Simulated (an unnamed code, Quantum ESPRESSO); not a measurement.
# KBr (Pm-3m): Raman and infrared activity, part 2 of 3

Wanted: vibrational spectra of KBr (Pm-3m) from linear and non-linear response.

Quantum ESPRESSO 8.0 development, patched; DFT LDA, scalar-relativistic, plane waves, PseudoDojo norm-conserving pseudopotentials.

So far. Step 2 (A first look): A gap of 3.5 eV opens on this mesh, so the crystal is taken as an insulator; the start stands at -2.6 GPa. Step 4 (Ground state): The cell stands at -0.0060 GPa, close enough for phonons. The relaxed cell has a = 3.827 Å (conventional setting).

### 5. Linear response at Γ

At q = 0 one unit cell holds all displacements; symmetry groups them into irreducible representations that are solved one by one. The response to a field gives ε∞ and the Born charges, which polar modes need. Third-order response adds the Raman tensors.

ph.in reads:

```
phonons
&INPUTPH
  prefix = 'x'
  outdir = './tmp'
  fildyn = 'g.dyn'
  tr2_ph = 1.0d-18
  epsil  = .true.
  lraman = .true.
  elop   = .true.
/
0.000000000000 0.000000000000 0.000000000000
```

On the command line:

```console
OMP_NUM_THREADS=1 mpirun -n 2 ph.x -nk 2 -in ph.in > ph.out
```

The program printed:

```text
[banners, grids, parts of the stress and lines that vanish by symmetry left out]
[banner, memory and clock lines left out]
Program PHONON v.8.0dev

     Dynamical matrices for q-points given in input
     (   1q-points):
       N         xq(1)         xq(2)         xq(3)
       1   0.000000000   0.000000000   0.000000000

     ./tmp/x.save/

     IMPORTANT: XC functional enforced from input :
     Exchange-correlation= PW
                           (   1   4   0   0   0   0   0)
     Any further DFT definition will be discarded
     Please, verify this is what you really want

     G-vector sticks info

     Reading collected, re-writing distributed wavefunctions in ./tmp/

     Number and degeneracy of irreps per q-point
       N         xq(1)         xq(2)         xq(3)   N irreps
       1   0.000000000   0.000000000   0.000000000       2
        3   3

     Calculation of q =    0.0000000   0.0000000   0.0000000

     phonons

     bravais-lattice index     =            1
     lattice parameter (alat)  =       7.2326  a.u.
     unit-cell volume          =     378.3447 (a.u.)^3
     number of atoms/cell      =            2
     number of atomic types    =            2
     kinetic-energy cut-off    =      72.0000  Ry
     charge density cut-off    =     288.0000  Ry
     convergence threshold     =      1.0E-18
     beta                      =       0.7000
     number of iterations used =            4
     Exchange-correlation= PW
                           (   1   4   0   0   0   0   0)

     celldm(1)=    7.23262  celldm(2)=    0.00000  celldm(3)=    0.00000
     celldm(4)=    0.00000  celldm(5)=    0.00000  celldm(6)=    0.00000

     crystal axes: (cart. coord. in units of alat)
               a(1) = (  1.0000  0.0000  0.0000 )
               a(2) = (  0.0000  1.0000  0.0000 )
               a(3) = (  0.0000  0.0000  1.0000 )

     reciprocal axes: (cart. coord. in units 2 pi/alat)
               b(1) = (  1.0000  0.0000  0.0000 )
               b(2) = (  0.0000  1.0000  0.0000 )
               b(3) = (  0.0000  0.0000  1.0000 )

     Atoms inside the unit cell:

     Cartesian axes

     site n.  atom      mass           positions (alat units)
        1  K      39.0983   tau(    1) = (    0.00000    0.00000    0.00000  )
        2  Br     79.9040   tau(    2) = (    0.50000    0.50000    0.50000  )

     Computing dynamical matrix for
                    q = (   0.0000000   0.0000000   0.0000000 )

     49 Sym.Ops. (with q -> -q+G )

     G cutoff =  381.6142  (  31343 G-vectors)     FFT grid: ( 40, 40, 40)
     number of k points=    20
                       cart. coord. in units 2pi/alat
        k(    1) = (   0.0000000   0.0000000   0.0000000), wk =   0.0092593
        k(    2) = (   0.0000000   0.0000000   0.1666667), wk =   0.0555556
        k(    3) = (   0.0000000   0.0000000   0.3333333), wk =   0.0555556
        [... further k-points left out ...]

     PseudoPot. # 1 for K  read from file:
     ./pseudo/K.upf
     Pseudo is Norm-conserving + core correction, Zval =  9.0

     PseudoPot. # 2 for Br read from file:
     ./pseudo/Br.upf
     Pseudo is Norm-conserving + core correction, Zval =  7.0

     Mode symmetry, O_h (m-3m)  point group:

     Electric field:
     Dielectric constant
     Born effective charges as d Force / d E
     Raman tensor
     Electro-optic tensor

     Atomic displacements:
     There are    2 irreducible representations

     Representation     1      3 modes -  To be done

     Representation     2      3 modes -  To be done

     Alpha used in Ewald sum =   2.8000

     Electric Fields Calculation

     The passes end when |ddv_scf|^2 is under  8.7E-20 (on this mesh; tr2_ph alone asks  1.0E-18)

      iter #   1   av.it.:   6.7
      thresh= 1.000E-02 alpha_mix =  0.700 |ddv_scf|^2 =  1.798E-07

      [... iterations left out ...]
      iter #   8   av.it.:  11.4
      thresh= 8.892E-10 alpha_mix =  0.700 |ddv_scf|^2 =  5.304E-20

     End of electric fields calculation

          Dielectric constant in cartesian axis

          (       3.146935112       0.000000000       0.000000000 )
          (       0.000000000       3.146935112       0.000000000 )
          (       0.000000000       0.000000000       3.146935112 )

          Effective charges (d Force / dE) in cartesian axis without acoustic sum rule applied (asr)

           atom    1  K     Mean Z*:        1.19472
      Ex  (        1.19472        0.00000        0.00000 )
      Ey  (        0.00000        1.19472        0.00000 )
      Ez  (        0.00000        0.00000        1.19472 )
           atom    2  Br    Mean Z*:       -1.20209
      Ex  (       -1.20209        0.00000        0.00000 )
      Ey  (        0.00000       -1.20209        0.00000 )
      Ez  (        0.00000        0.00000       -1.20209 )

          Effective charges Sum: Mean:       -0.00737
             -0.00737        0.00000        0.00000
              0.00000       -0.00737        0.00000
              0.00000        0.00000       -0.00737

          Effective charges (d Force / dE) in cartesian axis with asr applied:
           atom    1  K     Mean Z*:        1.19841
      E*x (        1.19841        0.00000        0.00000 )
      E*y (        0.00000        1.19841        0.00000 )
      E*z (        0.00000        0.00000        1.19841 )
           atom    2  Br    Mean Z*:       -1.19841
      E*x (       -1.19841        0.00000        0.00000 )
      E*y (        0.00000       -1.19841        0.00000 )
      E*z (        0.00000        0.00000       -1.19841 )

     Calling punch_plot_e
     Writing on file  drho

     Computing Pc [DH,Drho] |psi>

     Derivative coefficient:  0.001000    Threshold: 1.00E-12
     Message from routine dhdrhopsi:
     some bands at k + dk did not converge to eth_ns: the Raman tensors may be inaccurate, compare with a run at another eth_ns or dek
     Non-scf  u_k: avg # of iterations = 22.4
     Non-scf Du_k: avg # of iterations = 28.0

          Dielectric constant from finite-differences

          (       3.146935159       0.000000000       0.000000000 )
          (       0.000000000       3.146935159       0.000000000 )
          (       0.000000000       0.000000000       3.146935159 )

              Electro-optic tensor is defined as
            the derivative of the dielectric tensor
              with respect to one electric field
                 units are Rydberg a.u.

            to obtain the static chi^2 multiply by 1/2

            to convert to pm/Volt multiply per 2.7502

          Electro-optic tensor in cartesian axis:

          (       0.000000000       0.000000000       0.000000000 )
          (       0.000000000       0.000000000       0.000000000 )
          (       0.000000000       0.000000000       0.000000000 )

          (       0.000000000       0.000000000       0.000000000 )
          (       0.000000000       0.000000000       0.000000000 )
          (       0.000000000       0.000000000       0.000000000 )

          (       0.000000000      -0.000000000       0.000000000 )
          (       0.000000000       0.000000000       0.000000000 )
          (       0.000000000       0.000000000       0.000000000 )

          Electro-optic tensor: contribution #   1

          (       0.000000000       0.000000000       0.000000000 )
          (       0.000000000       0.000000000       0.000000000 )
          (       0.000000000       0.000000000       0.000000000 )

          (       0.000000000       0.000000000       0.000000000 )
          (       0.000000000       0.000000000       0.000000000 )
          (       0.000000000       0.000000000       0.000000000 )

          (       0.000000000       0.000000000       0.000000000 )
          (       0.000000000       0.000000000       0.000000000 )
          (       0.000000000       0.000000000       0.000000000 )

          Electro-optic tensor: contribution #   2

          (       0.000000000       0.000000000       0.000000000 )
          (       0.000000000       0.000000000      -0.000000000 )
          (       0.000000000       0.000000000       0.000000000 )

          (       0.000000000       0.000000000      -0.000000000 )
          (       0.000000000       0.000000000       0.000000000 )
          (      -0.000000000       0.000000000       0.000000000 )

          (       0.000000000       0.000000000       0.000000000 )
          (       0.000000000       0.000000000       0.000000000 )
          (       0.000000000       0.000000000       0.000000000 )

     Computing Second order response

      iter #   1   av.it.:   7.6
      thresh= 1.000E-02 alpha_mix =  0.700 |ddv_scf|^2 =  4.548E-07

      [... iterations left out ...]
      iter #  10   av.it.:  10.6
      thresh= 3.434E-11 alpha_mix =  0.700 |ddv_scf|^2 =  2.660E-21

          Raman tensor (au^-1) in cartesian axis

           atom      1
          (       0.000000000       0.000000000       0.000000000 )
          (       0.000000000       0.000000000       0.000000000 )
          (       0.000000000       0.000000000       0.000000000 )

          (       0.000000000       0.000000000       0.000000000 )
          (       0.000000000       0.000000000       0.000000000 )
          (       0.000000000       0.000000000       0.000000000 )

          (       0.000000000       0.000000000       0.000000000 )
          (       0.000000000       0.000000000       0.000000000 )
          (       0.000000000       0.000000000       0.000000000 )

           atom      2
          (       0.000000000       0.000000000       0.000000000 )
          (       0.000000000       0.000000000       0.000000000 )
          (       0.000000000       0.000000000       0.000000000 )

          (       0.000000000       0.000000000      -0.000000000 )
          (       0.000000000       0.000000000       0.000000000 )
          (      -0.000000000       0.000000000       0.000000000 )

          (       0.000000000      -0.000000000       0.000000000 )
          (      -0.000000000       0.000000000       0.000000000 )
          (       0.000000000       0.000000000       0.000000000 )

     Raman tensor (A^2)

     atom #    1    pol.  1
      0.000000000000E+00      0.000000000000E+00      0.000000000000E+00
      0.000000000000E+00      0.000000000000E+00      0.790383876031E-22
      0.000000000000E+00      0.790383876031E-22      0.000000000000E+00
     atom #    1    pol.  2
      0.000000000000E+00      0.000000000000E+00      0.000000000000E+00
      0.000000000000E+00      0.000000000000E+00      0.000000000000E+00
[...]
atom #    1    pol.  3
[...]
atom #    2    pol.  1
[...]
atom #    2    pol.  2
[...]
atom #    2    pol.  3
[...]
0.000000000000E+00      0.000000000000E+00      0.000000000000E+00

     Representation #   1 modes #   1   2   3

     Self-consistent Calculation

     The passes end when |ddv_scf|^2 is under  8.7E-20 (on this mesh; tr2_ph alone asks  1.0E-18)

      iter #   1   av.it.:   5.9
      thresh= 1.000E-02 alpha_mix =  0.700 |ddv_scf|^2 =  2.109E-07

      [... iterations left out ...]
      iter #   8   av.it.:  11.4
      thresh= 6.280E-10 alpha_mix =  0.700 |ddv_scf|^2 =  7.112E-20

     End of self-consistent calculation

     Convergence has been achieved

     Representation #   2 modes #   4   5   6

     Self-consistent Calculation

     The passes end when |ddv_scf|^2 is under  8.7E-20 (on this mesh; tr2_ph alone asks  1.0E-18)

      iter #   1   av.it.:   7.1
      thresh= 1.000E-02 alpha_mix =  0.700 |ddv_scf|^2 =  8.344E-07

      [... iterations left out ...]
      iter #   8   av.it.:  11.4
      thresh= 7.478E-10 alpha_mix =  0.700 |ddv_scf|^2 =  3.021E-20

     End of self-consistent calculation

     Convergence has been achieved

     Number of q in the star =    1
     List of q in the star:
          1   0.000000000   0.000000000   0.000000000

          Dielectric constant in cartesian axis

          (       3.146935112       0.000000000       0.000000000 )
          (       0.000000000       3.146935112       0.000000000 )
          (       0.000000000       0.000000000       3.146935112 )

          Effective charges (d Force / dE) in cartesian axis without acoustic sum rule applied (asr)

           atom    1  K     Mean Z*:        1.19472
      Ex  (        1.19472        0.00000        0.00000 )
      Ey  (        0.00000        1.19472        0.00000 )
      Ez  (        0.00000        0.00000        1.19472 )
           atom    2  Br    Mean Z*:       -1.20209
      Ex  (       -1.20209        0.00000        0.00000 )
      Ey  (        0.00000       -1.20209        0.00000 )
      Ez  (        0.00000        0.00000       -1.20209 )

          Effective charges Sum: Mean:       -0.00737
             -0.00737        0.00000        0.00000
              0.00000       -0.00737        0.00000
              0.00000        0.00000       -0.00737

          Effective charges (d Force / dE) in cartesian axis with asr applied:
           atom    1  K     Mean Z*:        1.19841
      E*x (        1.19841        0.00000        0.00000 )
      E*y (        0.00000        1.19841        0.00000 )
      E*z (        0.00000        0.00000        1.19841 )
           atom    2  Br    Mean Z*:       -1.19841
      E*x (       -1.19841        0.00000        0.00000 )
      E*y (        0.00000       -1.19841        0.00000 )
      E*z (        0.00000        0.00000       -1.19841 )

     Diagonalizing the dynamical matrix

     q = (    0.000000000   0.000000000   0.000000000 )

 **************************************************************************
     freq (    1) =      -0.024342 [THz] =      -0.811958 [cm-1]
     freq (    2) =      -0.024342 [THz] =      -0.811958 [cm-1]
     freq (    3) =      -0.024342 [THz] =      -0.811958 [cm-1]
     freq (    4) =       3.180778 [THz] =     106.099320 [cm-1]
     freq (    5) =       3.180778 [THz] =     106.099320 [cm-1]
     freq (    6) =       3.180778 [THz] =     106.099320 [cm-1]
 **************************************************************************

     Mode symmetry, O_h (m-3m)  point group:

     freq (   1-   3) =         -0.8  [cm-1]   --> T_1u G_15  G_4- I
     freq (   4-   6) =        106.1  [cm-1]   --> T_1u G_15  G_4- I
```

Numbers from this step:

- miss of the charge sum rule: 0.007370 e
- largest acoustic frequency at the zone centre before the sum rule: -0.81 cm⁻¹
- highest optical zone-centre mode (no LO-TO term): 106.1 cm⁻¹
- lowest optical zone-centre mode: 106.1 cm⁻¹
- mean high-frequency dielectric constant: 3.147
- largest Born charge in size (third of the trace): 1.202 e

Born charge (rows field, columns displacement), before the sum rule (e), principal values of the symmetric part by kind of site:

```
atom  atoms with these values    low  middle   high   mean
  K1                        1   1.19    1.19   1.19   1.19
 Br2                        1  -1.20   -1.20  -1.20  -1.20
```

In full for Br2:

```
-1.20  0.00  0.00
 0.00 -1.20  0.00
 0.00  0.00 -1.20
```

High-frequency dielectric tensor:

```
3.15 0.00 0.00
0.00 3.15 0.00
0.00 0.00 3.15
```

The acoustic modes at Γ come out as far as 0.8 cm⁻¹ from zero, where they should vanish, a small numerical error; the Born charges miss their sum rule by 0.0074 e, which is good.

### 6. Zone-centre analysis

A rigid shift of the crystal must cost nothing, but grids and finite bases break this; the acoustic sum rule is imposed before the matrix is diagonalised again. With Born charges the intensities follow, and the static dielectric tensor.

dynmat.in reads:

```
&INPUT
  fildyn = 'g.dyn'
  asr    = 'simple'
  fileig = 'dynmat.eig'
  lperm  = .true.
/
```

On the command line:

```console
dynmat.x -in dynmat.in > dynmat.out
```

The program printed:

```text
[banner, memory and clock lines left out]
Program DYNMAT v.8.0dev

     Reading Dynamical Matrix from file g.dyn
     ...Force constants read
     ...epsilon and Z* read
     ...Raman cross sections read
     A direction for q was not specified:TO-LO splitting will be absent

     Polarizability (A^3 units)
     multiply by 0.582871 for Clausius-Mossotti correction (not under assume_isolated = 'mt')
         9.578558    0.000000    0.000000
         0.000000    9.578558    0.000000
         0.000000    0.000000    9.578558

     IR activities are in (D/A)^2/amu units

# mode   [cm-1]    [THz]      IR
    1     -0.00   -0.0000    0.0000
    2     -0.00   -0.0000    0.0000
    3      0.00    0.0000    0.0000
    4    106.10    3.1809    1.2621
    5    106.10    3.1809    1.2621
    6    106.10    3.1809    1.2621

Electronic dielectric permittivity tensor (relative, adimensional)
         3.146935    0.000000    0.000000
         0.000000    3.146935    0.000000
         0.000000    0.000000    3.146935

 ... with zone-center polar mode contributions
         7.411785    0.000000   -0.000000
         0.000000    7.411785    0.000000
        -0.000000    0.000000    7.411785
```

Read from the output:

```yaml
mean_static_dielectric_constant: 7.412
```

Unit eigenvectors of the mass-weighted matrix after the sum rule; no LO-TO term. The modes at Γ (shares of kinetic energy by element, %):

```csv
mode,frequency (cm⁻¹),symmetry,K %,Br %
1,0.0,acoustic,33,67
2,0.0,acoustic,33,67
3,0.0,acoustic,33,67
4,106.1,T1u,67,33
5,106.1,T1u,67,33
6,106.1,T1u,67,33
```

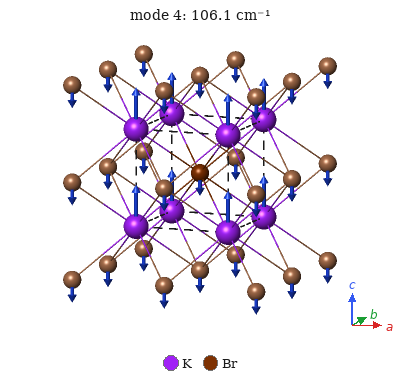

Displacement patterns of mode 4 at Γ; arrows are exaggerated. Some periodic images of atoms are drawn too.

Degenerate modes summed, no LO-TO term. Lines of the infrared spectrum (strongest = 100):

```
position (cm⁻¹)  lines merged  label  IR intensity, relative
            106             3    T1u                     100
```

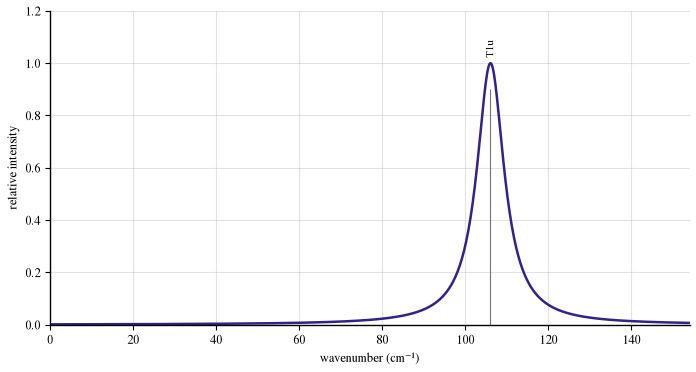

The infrared spectrum, broadened with Lorentzians of width 8 cm⁻¹; bars mark the lines.

Static dielectric tensor (ions relaxed, fixed cell):

```
7.41 0.00 0.00
0.00 7.41 0.00
0.00 0.00 7.41
```

The rule moves no optical mode by more than 0.1 cm⁻¹.

### 7. Sum rules set otherwise (asr crystal)

The rule can be imposed in more than one way; the choices should agree where the raw error is small.

dynmat.in reads:

```
&INPUT
  fildyn = 'g.dyn'
  asr    = 'crystal'
  fileig = 'dynmat.eig'
  lperm  = .true.
/
```

On the command line:

```console
dynmat.x -in dynmat.in > dynmat.out
```

The program printed:

```text
[banner, memory and clock lines left out]
Program DYNMAT v.8.0dev

     Reading Dynamical Matrix from file g.dyn
     ...Force constants read
     ...epsilon and Z* read
     ...Raman cross sections read
     Acoustic Sum Rule: || Z*(ASR) - Z*(orig)|| =    9.022912E-03
     Acoustic Sum Rule: ||dyn(ASR) - dyn(orig)||=    5.663694E-06
     A direction for q was not specified:TO-LO splitting will be absent

     Polarizability (A^3 units)
     multiply by 0.582871 for Clausius-Mossotti correction (not under assume_isolated = 'mt')
         9.578558    0.000000    0.000000
         0.000000    9.578558    0.000000
         0.000000    0.000000    9.578558

     IR activities are in (D/A)^2/amu units

# mode   [cm-1]    [THz]      IR
    1     -0.00   -0.0000    0.0000
    2      0.00    0.0000    0.0000
    3      0.00    0.0000    0.0000
    4    106.10    3.1808    1.2621
    5    106.10    3.1808    1.2621
    6    106.10    3.1808    1.2621

Electronic dielectric permittivity tensor (relative, adimensional)
         3.146935    0.000000    0.000000
         0.000000    3.146935    0.000000
         0.000000    0.000000    3.146935

 ... with zone-center polar mode contributions
         7.412068    0.000000   -0.000000
         0.000000    7.412068   -0.000000
        -0.000000   -0.000000    7.412068
```

Zone-centre frequencies as printed; negative means imaginary. Modes:

| mode | frequency (cm⁻¹) |
| --- | --- |
| 1 | 0 |
| 2 | 0 |
| 3 | 0 |
| 4 | 106.1 |
| 5 | 106.1 |
| 6 | 106.1 |

Against the first rule no mode moves by more than 0.1 cm⁻¹.

(Part 2 of 3 ends here.)

[Host names and launcher messages were left out of these logs when they were recorded.]

[Logs are printed without paths, hosts, clocks, repeated set-up lines and the standing remarks that a program may print on its own settings, such as how far it seeks lower states.]

[Hosts, paths, dates, database ids (printed as entryN), source tags and the programs' standing remarks are cut or masked in the printed files.]
